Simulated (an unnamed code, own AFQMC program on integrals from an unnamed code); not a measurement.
# CH3N+ (doublet): quantum Monte Carlo beside coupled cluster, cc-pVTZ

Aim: compute CH3N+ (doublet) with auxiliary-field quantum Monte Carlo on the same integrals as coupled cluster, and set the energies side by side.

Computed with the unnamed code, Gaussian basis, and an in-house AFQMC program on its integrals; all values are calculated. Level: cc-pVTZ, frozen cores.

To be run: PBE (unrestricted); r2SCAN (unrestricted); PBE0 (unrestricted); B3LYP (unrestricted); wB97M-V (unrestricted); B2PLYP (unrestricted); CCSD(T) on UHF; CCSD(T) on UHF; CCSD(T) on UHF; Phaseless AFQMC, CISD trial on UHF.

## (1) What is computed

The geometry is a PBE0/def2-TZVP stationary point (not a proven minimum) of the parent state, kept for this charge and spin.

5 atoms, charge 1, spin multiplicity 2.

Atoms are counted from 1 here; the program's logs count them from 0.

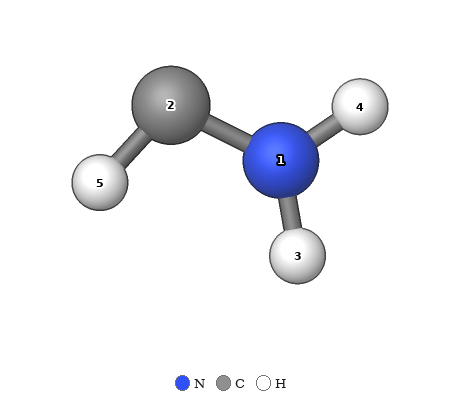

The structure; nitrogen blue, carbon grey, hydrogen white; atoms are numbered from 1 in the order of the file.

## (2) PBE (unrestricted)

File in.yaml:

```yaml
crystal:
  periodic: [false, false, false]
  atoms:
    - {symbol: N, position_ang: [0.000000, 0.058213, 0.554197]}
    - {symbol: C, position_ang: [0.000000, -0.158358, -0.729711]}
    - {symbol: H, position_ang: [0.000000, 0.966683, 1.015161]}
    - {symbol: H, position_ang: [0.000000, -0.726972, 1.192196]}
    - {symbol: H, position_ang: [0.000000, 0.838355, -1.213380]}
basis:
  gaussian: {orbitals: cc-pVTZ}
total_charge: 1
magnetization: {spin_polarized: true, initial_magnetization: 1}
hamiltonian: {xc: {name: PBE}}
output: {orbitals: {seedname: orbitals}}
```

The run is started by

```
> dft run in.yaml --threads 1 --pin off --events-out ev --progress --plain --max-ram 5632MiB --backend cpu
```

Log:

```text
Functional definition: PBE
  name "PBE"
  cite "Perdew, Burke & Ernzerhof, Phys. Rev. Lett. 77, 3865 (1996) doi:10.1103/PhysRevLett.77.3865"
  parent pbe
  parameter kappa = 0.804
  parameter beta = 0.06672455060314922
  exchange = pbe_x(kappa = kappa, mu = beta*pi^2/3)
  correlation = pbe_c(beta = beta)
519 factors; their error is unknown
mean field evaluation 1: about -2548.6462 eV, gradient 6.3e1 eV
mean field evaluation 2: about -2515.6703 eV, gradient 9.3e1 eV
mean field evaluation 4: about -2562.2396 eV, gradient 8.1e0 eV
mean field evaluation 8: about -2562.5473 eV, gradient 6.6e-2 eV
mean field evaluation 16: about -2562.5376 eV, gradient 7.6e-5 eV
mean field -2562.53758207 eV, -94.1715191909 hartree, gradient 9.3e-6 eV, S^2 0.758574; 0 other end points of the search recorded, 0 dependent functions left out
reference -2562.53760564 eV, -94.1715200569 hartree; 8, 7 occupied and 94, 95 virtual orbitals, 519 factors
Total energy: -2562.53760564 eV, -94.1715200569 hartree
```

It took 1.1 s on 1 thread of AMD EPYC 7R13 (Zen 3), shared host; peak memory 1.6 GiB.

From the report: ⟨S²⟩ of the determinant 0.759 (pure doublet: 0.75).

## (3) r2SCAN (unrestricted)

Edit in.yaml of step 2 so:

```diff
@@ -12,3 +12,2 @@
 magnetization: {spin_polarized: true, initial_magnetization: 1}
-hamiltonian: {xc: {name: PBE}}
-output: {orbitals: {seedname: orbitals}}
+hamiltonian: {xc: {name: r2SCAN}}
```

The command is unchanged.

Log:

```text
Functional definition: r2SCAN
  name "r2SCAN"
  cite "Furness, Kaplan, Ning, Perdew & Sun, J. Phys. Chem. Lett. 11, 8208 (2020) doi:10.1021/acs.jpclett.0c02405"
  cite "Furness, Kaplan, Ning, Perdew & Sun, J. Phys. Chem. Lett. 11, 9248 (2020) doi:10.1021/acs.jpclett.0c03077"
  parent r2scan
  parameter k0 = 0.174
  parameter k1 = 0.065
  parameter a1 = 4.9479
  exchange = r2scan_x(k0 = k0, k1 = k1, a1 = a1)
  correlation = r2scan_c
519 factors; their error is unknown
mean field evaluation 1: about -2552.7444 eV, gradient 5.7e1 eV
mean field evaluation 2: about -2530.3462 eV, gradient 8.2e1 eV
mean field evaluation 4: about -2564.2303 eV, gradient 4.9e0 eV
mean field evaluation 8: about -2564.3467 eV, gradient 1.0e-1 eV
mean field evaluation 16: about -2564.3371 eV, gradient 2.6e-4 eV
mean field -2564.33708043 eV, -94.2376495359 hartree, gradient 2.9e-5 eV, S^2 0.765320; 0 other end points of the search recorded, 0 dependent functions left out
reference -2564.33708824 eV, -94.2376498227 hartree; 8, 7 occupied and 94, 95 virtual orbitals, 519 factors
Total energy: -2564.33708824 eV, -94.2376498227 hartree
```

It took 2 s on 1 thread of AMD EPYC 7R13 (Zen 3), shared host; peak memory 1.6 GiB.

From the report: ⟨S²⟩ of the determinant 0.765 (pure doublet: 0.75).

## (4) PBE0 (unrestricted)

Edit in.yaml of step 3 so:

```diff
@@ -12,2 +12,3 @@
 magnetization: {spin_polarized: true, initial_magnetization: 1}
-hamiltonian: {xc: {name: r2SCAN}}
+hamiltonian: {xc: {name: PBE0}}
+output: {orbitals: {seedname: orbitals}}
```

Launched as before.

Log:

```text
Functional definition: PBE0
  name "PBE0"
  cite "Adamo & Barone, J. Chem. Phys. 110, 6158 (1999) doi:10.1063/1.478522"
  cite "Perdew, Burke & Ernzerhof, Phys. Rev. Lett. 77, 3865 (1996) doi:10.1103/PhysRevLett.77.3865"
  parent pbe
  parameter a = 0.25
  parameter kappa = 0.804
  parameter beta = 0.06672455060314922
  exchange = (1 - a)*pbe_x(kappa = kappa, mu = beta*pi^2/3) + a*exact_x
  correlation = pbe_c(beta = beta)
531 factors; their error is unknown
mean field evaluation 1: about -2553.0642 eV, gradient 5.2e1 eV
mean field evaluation 2: about -2541.7394 eV, gradient 6.8e1 eV
mean field evaluation 4: about -2562.6508 eV, gradient 2.9e0 eV
mean field evaluation 8: about -2562.6948 eV, gradient 9.3e-2 eV
mean field evaluation 16: about -2562.6932 eV, gradient 1.5e-4 eV
mean field -2562.69320096 eV, -94.1772380796 hartree, gradient 2.9e-5 eV, S^2 0.763405; 0 other end points of the search recorded, 0 dependent functions left out
reference -2562.69321847 eV, -94.1772387231 hartree; 8, 7 occupied and 94, 95 virtual orbitals, 531 factors
Total energy: -2562.69321847 eV, -94.1772387231 hartree
```

Wall time 1.2 s (1 thread of AMD EPYC 7R13 (Zen 3), shared host); peak memory 1.6 GiB.

From the report: ⟨S²⟩ of the determinant 0.763 (pure doublet: 0.75).

## (5) B3LYP (unrestricted)

Edit in.yaml of step 4 so:

```diff
@@ -12,3 +12,2 @@
 magnetization: {spin_polarized: true, initial_magnetization: 1}
-hamiltonian: {xc: {name: PBE0}}
-output: {orbitals: {seedname: orbitals}}
+hamiltonian: {xc: {name: B3LYP}}
```

Same command.

Log, shortened:

```text
Functional definition: B3LYP
  name "B3LYP"
  cite "Stephens, Devlin, Chabalowski & Frisch, J. Phys. Chem. 98, 11623 (1994) doi:10.1021/j100096a001"
  cite "Becke, Phys. Rev. A 38, 3098 (1988) doi:10.1103/PhysRevA.38.3098"
  cite "Lee, Yang & Parr, Phys. Rev. B 37, 785 (1988) doi:10.1103/PhysRevB.37.785"
  cite "Vosko, Wilk & Nusair, Can. J. Phys. 58, 1200 (1980) doi:10.1139/p80-159"
[...]
519 factors; their error is unknown
[...]
mean field -2565.84752853 eV, -94.2931574795 hartree, gradient 3.6e-5 eV, S^2 0.758726; 0 other end points of the search recorded, 0 dependent functions left out
reference -2565.84768343 eV, -94.2931631721 hartree; 8, 7 occupied and 94, 95 virtual orbitals, 519 factors
Total energy: -2565.84768343 eV, -94.2931631721 hartree
```

Wall time 1.3 s (1 thread of AMD EPYC 7R13 (Zen 3), shared host); peak memory 1.6 GiB.

From the report: ⟨S²⟩ of the determinant 0.759 (pure doublet: 0.75).

## (6) wB97M-V (unrestricted)

Edit in.yaml of step 5 so:

```diff
@@ -12,2 +12,3 @@
 magnetization: {spin_polarized: true, initial_magnetization: 1}
-hamiltonian: {xc: {name: B3LYP}}
+hamiltonian: {xc: {name: wB97M-V}}
+output: {orbitals: {seedname: orbitals}}
```

Same command.

Log, shortened:

```text
Functional definition: wB97M-V
  name "wB97M-V"
  cite "Mardirossian & Head-Gordon, J. Chem. Phys. 144, 214110 (2016) doi:10.1063/1.4952647"
  cite "Becke, J. Chem. Phys. 107, 8554 (1997) doi:10.1063/1.475007"
  cite "Vydrov & Van Voorhis, J. Chem. Phys. 133, 244103 (2010) doi:10.1063/1.3521275"
  # Of w^i u^j: cxij and so on, Table III.
[...]
  gx(w, u) = 1 - cx + cx01*u + cx10*w
  gss(w, u) = css00 + css04*u^4 + css10*w + css20*w^2 + css43*w^4*u^3
  gos(w, u) = cos00 + cos10*w + (cos20 + cos21*u)*w^2 + (cos60 + cos61*u)*w^6
[...]
      + integral(e_c_pw_mod_opposite_spin*gos(b97_w_opposite, b97_u_opposite)) + vv10(b, c)
519 factors; their error is unknown
129 factors; integrals over basis functions are off by at most 1.5e-5 eV
[...]
mean field -2564.53374951 eV, -94.2448769910 hartree, gradient 3.1e-5 eV, S^2 0.760649; 0 other end points of the search recorded, 0 dependent functions left out
reference -2564.53377779 eV, -94.2448780303 hartree; 8, 7 occupied and 94, 95 virtual orbitals, 519 factors
Total energy: -2564.53377779 eV, -94.2448780303 hartree
```

Run time: 3.8 s. Hardware: 1 thread of AMD EPYC 7R13 (Zen 3), shared host; peak memory 1.6 GiB.

From the report: ⟨S²⟩ of the determinant 0.761 (pure doublet: 0.75).

## (7) B2PLYP (unrestricted)

Edit in.yaml of step 6 so:

```diff
@@ -12,3 +12,3 @@
 magnetization: {spin_polarized: true, initial_magnetization: 1}
-hamiltonian: {xc: {name: wB97M-V}}
-output: {orbitals: {seedname: orbitals}}
+hamiltonian: {xc: {name: B2PLYP}}
+correlation: {electrons: outside_noble_gas}
```

The command is unchanged.

Log, shortened:

```text
Functional definition: B2PLYP
  name "B2PLYP"
  cite "Grimme, J. Chem. Phys. 124, 034108 (2006) doi:10.1063/1.2148954"
  cite "Becke, Phys. Rev. A 38, 3098 (1988) doi:10.1103/PhysRevA.38.3098"
  cite "Lee, Yang & Parr, Phys. Rev. B 37, 785 (1988) doi:10.1103/PhysRevB.37.785"
[...]
582 factors; integrals over basis functions are off by at most 1.3e-3 eV
[...]
mean field -2560.71439520 eV, -94.1045183090 hartree, gradient 1.4e-6 eV, S^2 0.770443; 0 other end points of the search recorded, 0 dependent functions left out
2 core orbitals not correlated: weight in the atoms' cores, before any rotation towards them, 1.000 or more for the frozen orbitals, at most 0.000 for the correlated occupied ones
reference -2560.71449287 eV, -94.1045218982 hartree; 6, 5 occupied and 94, 95 virtual orbitals, 582 factors
second order -10.77508384 eV of doubles, -0.00000000 eV of singles
Total energy: -2563.62376550 eV, -94.2114356956 hartree
```

Wall time 1.7 s (1 thread of AMD EPYC 7R13 (Zen 3), shared host); peak memory 1.6 GiB.

From the report: ⟨S²⟩ of the determinant 0.770 (pure doublet: 0.75).

## (8) CCSD(T) on UHF

Edit in.yaml of step 7 so:

```diff
@@ -12,3 +12,2 @@
 magnetization: {spin_polarized: true, initial_magnetization: 1}
-hamiltonian: {xc: {name: B2PLYP}}
-correlation: {electrons: outside_noble_gas}
+correlation: {method: ccsd_t, electrons: outside_noble_gas, hamiltonian_folder: ham}
```

The run is started by

```
> dft run in.yaml --threads 1 --pin off --events-out ev --progress --plain --max-ram 16896MiB --backend cuda --devices 0, --max-vram 18GiB
```

Log, shortened:

```text
Functional definition: HF
  name "HF"
  cite "Fock, Z. Phys. 61, 126 (1930) doi:10.1007/BF01340294"
  parent pbe
[...]
582 factors; integrals over basis functions are off by at most 1.3e-3 eV
[...]
mean field -2550.86289252 eV, -93.7424822631 hartree, gradient 1.2e-6 eV, S^2 0.866904; 0 other end points of the search recorded, 0 dependent functions left out
2 core orbitals not correlated: weight in the atoms' cores, before any rotation towards them, 1.000 or more for the frozen orbitals, at most 0.000 for the correlated occupied ones
reference -2550.86289252 eV, -93.7424822631 hartree; 6, 5 occupied and 94, 95 virtual orbitals, 582 factors
second order -8.62873652 eV of doubles, -0.00000000 eV of singles
cycle   1  -8.91027844 eV  change   -2.8e-1 eV  update   7.3e-2
[...]
cycle  12  -9.32564876 eV  change    8.5e-6 eV  update   7.3e-6
perturbative correction -0.38620484 eV, -0.0141927663 hartree
Total energy: -2560.57474612 eV, -94.0993863002 hartree
```

Wall time 12 s (1 × NVIDIA H100 80GB HBM3 with 1 thread of AMD EPYC 7R13 (Zen 3), shared host); peak host memory 1.6 GiB.

From the report: ⟨S²⟩ of the determinant 0.867 (pure doublet: 0.75); correlation -9.7119 eV; T1 0.033; largest double amplitude 0.11.

This run also writes the integrals to the folder ham.

## (9) CCSD(T) on UHF

Edit in.yaml of step 8 so:

```diff
@@ -9,5 +9,5 @@
 basis:
-  gaussian: {orbitals: cc-pVTZ}
+  gaussian: {orbitals: def2-TZVPP}
 total_charge: 1
 magnetization: {spin_polarized: true, initial_magnetization: 1}
-correlation: {method: ccsd_t, electrons: outside_noble_gas, hamiltonian_folder: ham}
+correlation: {method: ccsd_t, electrons: outside_noble_gas}
```

Launched as before.

Log, shortened:

```text
Functional definition: HF
  name "HF"
  cite "Fock, Z. Phys. 61, 126 (1930) doi:10.1007/BF01340294"
  parent pbe
[...]
614 factors; integrals over basis functions are off by at most 1.3e-3 eV
[...]
mean field -2550.94822390 eV, -93.7456181335 hartree, gradient 1.3e-6 eV, S^2 0.867792; 0 other end points of the search recorded, 0 dependent functions left out
2 core orbitals not correlated: weight in the atoms' cores, before any rotation towards them, 1.000 or more for the frozen orbitals, at most 0.000 for the correlated occupied ones
reference -2550.94822390 eV, -93.7456181335 hartree; 6, 5 occupied and 96, 97 virtual orbitals, 614 factors
second order -8.58411955 eV of doubles, -0.00000000 eV of singles
cycle   1  -8.87739160 eV  change   -2.9e-1 eV  update   7.3e-2
[...]
cycle  12  -9.29162769 eV  change    9.0e-6 eV  update   7.4e-6
perturbative correction -0.38103846 eV, -0.0140029052 hartree
Total energy: -2560.62089005 eV, -94.1010820581 hartree
```

Run time: 8 s. Hardware: 1 × NVIDIA H100 80GB HBM3 with 1 thread of AMD EPYC 7R13 (Zen 3), shared host; peak host memory 1.6 GiB.

From the report: ⟨S²⟩ of the determinant 0.868 (pure doublet: 0.75); correlation -9.6727 eV; T1 0.033; largest double amplitude 0.11.

## (10) CCSD(T) on UHF

Edit in.yaml of step 9 so:

```diff
@@ -9,3 +9,3 @@
 basis:
-  gaussian: {orbitals: def2-TZVPP}
+  gaussian: {orbitals: "def2-QZVPP.json"}
 total_charge: 1
```

Launched as before.

Log, shortened:

```text
Functional definition: HF
  name "HF"
  cite "Fock, Z. Phys. 61, 126 (1930) doi:10.1007/BF01340294"
  parent pbe
[...]
1222 factors; integrals over basis functions are off by at most 1.0e-3 eV
[...]
mean field -2551.05840674 eV, -93.7496672781 hartree, gradient 1.7e-6 eV, S^2 0.868211; 2 other end points of the search recorded, 0 dependent functions left out
2 core orbitals not correlated: weight in the atoms' cores, before any rotation towards them, 1.000 or more for the frozen orbitals, at most 0.000 for the correlated occupied ones
reference -2551.05840674 eV, -93.7496672781 hartree; 6, 5 occupied and 196, 197 virtual orbitals, 1222 factors
second order -9.18038455 eV of doubles, -0.00000000 eV of singles
cycle   1  -9.36712967 eV  change   -1.9e-1 eV  update   7.4e-2
[...]
cycle  12  -9.78936023 eV  change    8.1e-6 eV  update   7.4e-6
perturbative correction -0.41930543 eV, -0.0154091905 hartree
Total energy: -2561.26707241 eV, -94.1248288217 hartree
```

It took 12 s on 1 × NVIDIA H100 80GB HBM3 with 1 thread of AMD EPYC 7R13 (Zen 3), shared host; peak host memory 1.6 GiB.

From the report: ⟨S²⟩ of the determinant 0.868 (pure doublet: 0.75); correlation -10.2087 eV; T1 0.033; largest double amplitude 0.10.

## (11) Phaseless AFQMC, CISD trial on UHF

It reads the integrals that the CCSD(T) run on this determinant wrote.

The run is started by

```
> afqmc ham --method phaseless --trial cisd --walkers 400 --populations 10 --least-time 60 --time-step 0.005 --steps-per-block 50 --equilibration-blocks 28 --max-blocks 4000 --target-error 0.0002 --factor-cut 1e-05 --start spin_pure --seed 5109 --release-times 0.24,0.51,0.99,1.62,2.4 --release-step 0.03 --release-every 3 --taylor-order 6
```

Log:

```text
orbitals 100  electrons 6 5  factors 582 of 582
reference energy -93.74248226 Eh
CCSD correlation -0.34271118 Eh in 13 cycles, weight of the determinant in the CISD state 0.8710
energy of the start -94.076542 Eh
 block  time / (1/Eh)  mean weight  energy / Eh
     1     0.250  0.9997  -94.081651
     2     0.500  0.9995  -94.088386
     3     0.750  0.9997  -94.092264
     4     1.000  0.9985  -94.093598
     5     1.250  1.0007  -94.097858
     6     1.500  0.9990  -94.096594
     7     1.750  1.0008  -94.097885
     8     2.000  0.9998  -94.101114
     9     2.250  0.9997  -94.098957
    10     2.500  0.9997  -94.098480
    11     2.750  1.0007  -94.102009
    16     4.000  0.9990  -94.099026
    21     5.250  1.0004  -94.101950
    26     6.500  0.9999  -94.101719
    31     7.750  1.0002  -94.099783
    36     9.000  0.9980  -94.096551
    41    10.250  0.9997  -94.100407
    46    11.500  0.9987  -94.107186
    51    12.750  0.9998  -94.098480
    56    14.000  1.0004  -94.100935
    61    15.250  1.0001  -94.106248
    66    16.500  0.9987  -94.093882
    71    17.750  1.0002  -94.104124
    76    19.000  1.0009  -94.104189
    81    20.250  1.0000  -94.104983
    86    21.500  1.0008  -94.099757
    91    22.750  0.9989  -94.096625
    96    24.000  1.0002  -94.094200
   101    25.250  0.9995  -94.100786
   106    26.500  0.9994  -94.103226
   111    27.750  1.0003  -94.097045
   116    29.000  1.0012  -94.096964
   121    30.250  1.0022  -94.097932
   126    31.500  0.9977  -94.106286
   131    32.750  0.9997  -94.094194
   136    34.000  0.9985  -94.097724
   141    35.250  1.0000  -94.098073
   146    36.500  1.0000  -94.099308
   151    37.750  1.0011  -94.100045
   156    39.000  1.0002  -94.101738
   161    40.250  0.9991  -94.108958
   166    41.500  0.9982  -94.098323
   171    42.750  1.0003  -94.104181
   176    44.000  0.9997  -94.098653
   181    45.250  0.9990  -94.100553
   186    46.500  1.0009  -94.107822
   191    47.750  0.9993  -94.097798
   196    49.000  0.9996  -94.103469
   201    50.250  0.9984  -94.099070
   206    51.500  1.0000  -94.098825
   211    52.750  1.0007  -94.097256
   216    54.000  0.9992  -94.099970
   221    55.250  1.0002  -94.101620
   226    56.500  1.0006  -94.102052
error from the spread of 10 populations
released: time / (1/Eh)  energy / Eh  error  mean overlap
  0.24  -94.101109  0.000362  0.9967
  0.51  -94.100576  0.000418  0.9961
  0.99  -94.100790  0.000225  0.9886
  1.62  -94.101035  0.000504  0.9826
  2.40  -94.101765  0.000267  0.9590
energy -94.100390 +/- 0.000289 Eh
```

Hardware: 1 × NVIDIA H100 80GB HBM3 with 2 threads of AMD EPYC 7R13 (Zen 3), shared host.

Energy -2560.6020 ± 0.0079 eV. Caveats: constraint bias not in the error.

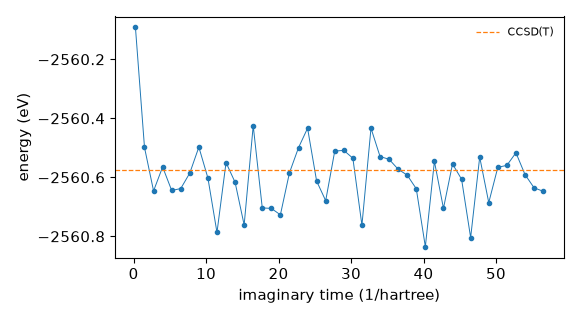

Block energies along the walk.

## (12) All levels side by side

On the UHF determinant, counted from CCSD(T) (a yardstick, not exact):

```csv
level,energy (eV),from CCSD(T) (kcal/mol),statistical error (kcal/mol)
HF,-2550.8629,+223.96,
MP2,-2559.4916,+24.98,
CCSD,-2560.1885,+8.91,
CCSD(T),-2560.5747,0.00,
"Phaseless AFQMC, CISD trial, step 0.005, 400 walkers",-2560.6020,-0.63,0.18
```

The functionals' totals stand on their own zeros and serve differences with other points: PBE -2562.538 eV; r2SCAN -2564.337 eV; PBE0 -2562.693 eV; B3LYP -2565.848 eV; wB97M-V -2564.534 eV; B2PLYP -2563.624 eV.

## (13) Summary of results

| quantity | value |
| --- | --- |
| Phaseless AFQMC, CISD trial on UHF from CCSD(T) | -0.63 ± 0.18 kcal/mol |

On UHF the phaseless walk with the CISD trial lies -0.63 kcal/mol from CCSD(T), 3 times its error bar. Error bars are statistical and leave out the constraint, the time step and what remains of the start.
